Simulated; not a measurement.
SiH$_{4}$: geometry relaxation

The run: geometry relaxation of SiH$_{4}$. Method and program: RKS PBE0-D4/def2-TZVP.

Figures and captions count atoms from 1; the log counts them from 0 in places.

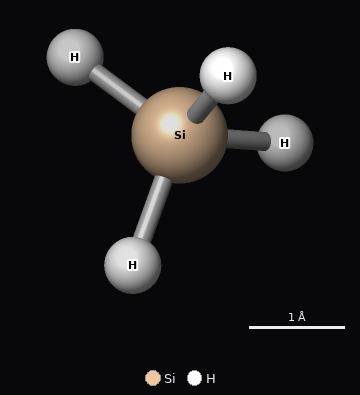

Figure 1. The starting structure (ball-and-stick view, seen at a tilt).

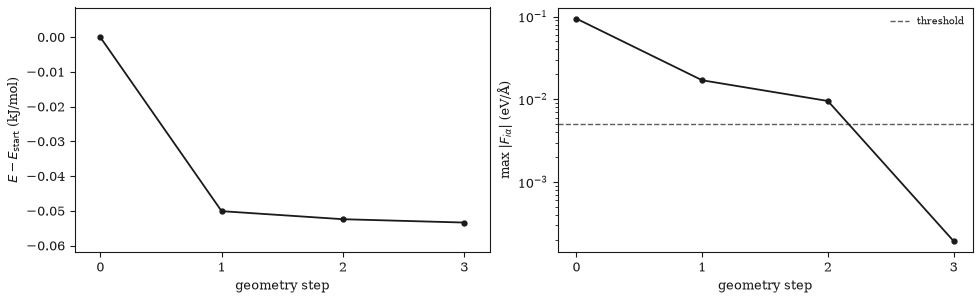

Figure 2. Progress of the relaxation, step by step (the first geometry is step 0 here and step 1 in the log). The largest move after the best rigid fit is that of Si1, 0.007 Å. Largest moves by element: Si 0.007 Å, H 0.006 Å. After 3 geometry steps the energy has fallen by 0.05 kJ/mol. Largest force component: 0.094 eV/Å at the start, 0.00019 eV/Å at the end. (Atoms are counted from 1 in the order of the input.)

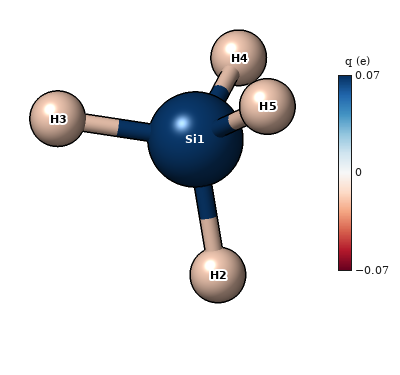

Figure 3. Mulliken charges, as the colour of each atom (ball-and-stick view, seen at a tilt; atoms are numbered from 1 in the order of the input; Mulliken charges depend strongly on the basis). By element: Si +0.07 and H −0.02 e.

The input that produced these results follows, with the program's output.

**Input**
```yaml
crystal:
  periodic: [false, false, false]
  atoms:
    - {symbol: Si, position_ang: [-0.131482, 0.057706, -1.975815]}
    - {symbol: H, position_ang: [-1.549126, 0.191744, -1.559057]}
    - {symbol: H, position_ang: [0.093576, 0.797479, -3.242258]}
    - {symbol: H, position_ang: [0.205523, -1.375168, -2.160966]}
    - {symbol: H, position_ang: [0.744380, 0.632966, -0.919476]}
basis:
  gaussian: {orbitals: def2-TZVP}
hamiltonian: {xc: pbe0, dispersion: d4}
relax: {f_tol: 0.005, max_steps: 200}
```

Run as:
```bash
dft run in.yaml --threads 4 --pin off --events-out ev --progress --plain --max-ram 9574MiB
```

**The program's output**
```
Functional definition: PBE0
  name "PBE0"
  cite "Adamo & Barone, J. Chem. Phys. 110, 6158 (1999) doi:10.1063/1.478522"
  cite "Perdew, Burke & Ernzerhof, Phys. Rev. Lett. 77, 3865 (1996) doi:10.1103/PhysRevLett.77.3865"
  parent pbe
  parameter a = 0.25
  parameter kappa = 0.804
  parameter beta = 0.06672455060314922
  exchange = (1 - a)*pbe_x(kappa = kappa, mu = beta*pi^2/3) + a*exact_x
  correlation = pbe_c(beta = beta)
444 factors; their error is unknown
mean field evaluation 1: about -7938.7872 eV, gradient 8.5e0 eV
mean field evaluation 2: about -7939.0059 eV, gradient 3.9e0 eV
mean field evaluation 4: about -7939.0506 eV, gradient 8.0e-2 eV
mean field evaluation 8: about -7939.0848 eV, gradient 4.9e-4 eV
mean field -7939.08484768 eV, -291.7559868472 hartree, gradient 1.6e-5 eV, S^2 0.000000; 0 other end points of the search recorded, 0 dependent functions left out
the calculation of the forces begins
reference -7939.08487398 eV, -291.7559878136 hartree; 9, 9 occupied and 52, 52 virtual orbitals, 444 factors
relax step   1: F+E_penalty+E_count = -7939.11942926 eV  Δ(F+E_penalty+E_count) = +0.000e0 eV  max|allowed force component| = 9.430e-2 eV/Å  Δτ_max = 0.0000 Å  (18 SCF iters, accepted)
these checks for a lower state are left out or cut short: starts, cluster_reference, orbital_swaps, neighbouring_geometries, increment
444 factors; their error is unknown
mean field evaluation 16: about -7939.0854 eV, gradient 2.8e-5 eV
mean field -7939.08536611 eV, -291.7560058992 hartree, gradient 2.8e-5 eV, S^2 0.000000; 0 other end points of the search recorded, 0 dependent functions left out
the calculation of the forces begins
reference -7939.08539241 eV, -291.7560068656 hartree; 9, 9 occupied and 52, 52 virtual orbitals, 444 factors
relax step   2: F+E_penalty+E_count = -7939.11994760 eV  Δ(F+E_penalty+E_count) = -5.183e-4 eV  max|allowed force component| = 1.699e-2 eV/Å  Δτ_max = 0.0076 Å  (20 SCF iters, accepted)
these checks for a lower state are left out or cut short: starts, cluster_reference, orbital_swaps, neighbouring_geometries, increment
444 factors; their error is unknown
mean field -7939.08539103 eV, -291.7560068150 hartree, gradient 5.9e-5 eV, S^2 0.000000; 0 other end points of the search recorded, 0 dependent functions left out
the calculation of the forces begins
reference -7939.08541733 eV, -291.7560077814 hartree; 9, 9 occupied and 52, 52 virtual orbitals, 444 factors
relax step   3: F+E_penalty+E_count = -7939.11997165 eV  Δ(F+E_penalty+E_count) = -2.405e-5 eV  max|allowed force component| = 9.545e-3 eV/Å  Δτ_max = 0.0025 Å  (15 SCF iters, accepted)
these checks for a lower state are left out or cut short: starts, cluster_reference, orbital_swaps, neighbouring_geometries, increment
444 factors; their error is unknown
mean field -7939.08540051 eV, -291.7560071633 hartree, gradient 2.6e-5 eV, S^2 0.000000; 0 other end points of the search recorded, 0 dependent functions left out
the calculation of the forces begins
reference -7939.08542681 eV, -291.7560081298 hartree; 9, 9 occupied and 52, 52 virtual orbitals, 444 factors
relax step   4: F+E_penalty+E_count = -7939.11998192 eV  Δ(F+E_penalty+E_count) = -1.027e-5 eV  max|allowed force component| = 1.936e-4 eV/Å  Δτ_max = 0.0005 Å  (14 SCF iters, accepted)
444 factors; their error is unknown
mean field evaluation 32: about -7939.0854 eV, gradient 1.3e-2 eV
mean field -7939.08540051 eV, -291.7560071633 hartree, gradient 2.6e-5 eV, S^2 0.000000; 1 other end points of the search recorded, 0 dependent functions left out
the calculation of the forces begins
reference -7939.08542681 eV, -291.7560081298 hartree; 9, 9 occupied and 52, 52 virtual orbitals, 444 factors
Total energy: -7939.12000822 eV, -291.7572789731 hartree
Atom 0 at    -0.127426     0.060946    -1.971516 Å, force     0.000092     0.000061     0.000122 eV/Å
Atom 1 at    -1.548746     0.190642    -1.562320 Å, force    -0.000182     0.000009     0.000054 eV/Å
Atom 2 at     0.089975     0.793754    -3.244365 Å, force     0.000046     0.000108    -0.000135 eV/Å
Atom 3 at     0.203336    -1.373656    -2.163672 Å, force     0.000037    -0.000194    -0.000018 eV/Å
Atom 4 at     0.745731     0.633041    -0.915699 Å, force     0.000007     0.000016    -0.000023 eV/Å
Dipole moment:    -0.000000     0.000001    -0.000002 e Å
```

**Trajectory as extended XYZ (Å, eV, eV/Å), 4 frames, from step=1 to step=4**
```
5
Properties=species:S:1:pos:R:3:forces:R:3 step=1 energy=-7939.11943
Si   -0.1315    0.0577   -1.9758    0.0853   0.0660   0.0943
H    -1.5491    0.1917   -1.5591   -0.0221  -0.0096  -0.0164
H     0.0936    0.7975   -3.2423   -0.0194  -0.0134  -0.0280
H     0.2055   -1.3752   -2.1610   -0.0126  -0.0184  -0.0209
H     0.7444    0.6330   -0.9195   -0.0312  -0.0246  -0.0289
5
Properties=species:S:1:pos:R:3:forces:R:3 step=2 energy=-7939.11995
Si   -0.1269    0.0614   -1.9710    0.0069   0.0050   0.0084
H    -1.5484    0.1902   -1.5634   -0.0050   0.0030   0.0063
H     0.0889    0.7926   -3.2447    0.0052   0.0066  -0.0006
H     0.2025   -1.3730   -2.1644    0.0053  -0.0072   0.0029
H     0.7467    0.6335   -0.9140   -0.0125  -0.0073  -0.0170
5
Properties=species:S:1:pos:R:3:forces:R:3 step=3 energy=-7939.11997
Si   -0.1274    0.0610   -1.9715    0.0000   0.0000   0.0000
H    -1.5482    0.1906   -1.5625   -0.0094   0.0009   0.0028
H     0.0899    0.7935   -3.2439    0.0016   0.0050  -0.0083
H     0.2032   -1.3731   -2.1636    0.0023  -0.0095  -0.0012
H     0.7454    0.6329   -0.9160    0.0056   0.0037   0.0067
5
Properties=species:S:1:pos:R:3:forces:R:3 step=4 energy=-7939.11998
Si   -0.1274    0.0609   -1.9715    0.0001   0.0001   0.0001
H    -1.5487    0.1906   -1.5623   -0.0002   0.0000   0.0001
H     0.0900    0.7938   -3.2444    0.0000   0.0001  -0.0001
H     0.2033   -1.3737   -2.1637    0.0000  -0.0002   0.0000
H     0.7457    0.6330   -0.9157    0.0000   0.0000   0.0000
```

**Key numbers**

```tsv
quantity	value
outcome	converged
total energy	−7939.1200 eV
mean-field energy	−7939.0854 eV
dispersion energy	−0.0346 eV
SCF solution under orbital rotations	stable
largest force (length of the vector) at the end	under 0.001 eV/Å
dipole moment	0.00 D
hardware	4 threads of Intel Xeon, 31 GiB of memory available, shared host
wall time	0.75 s (CPU time 2.2 s)
peak memory	0.55 GiB
```
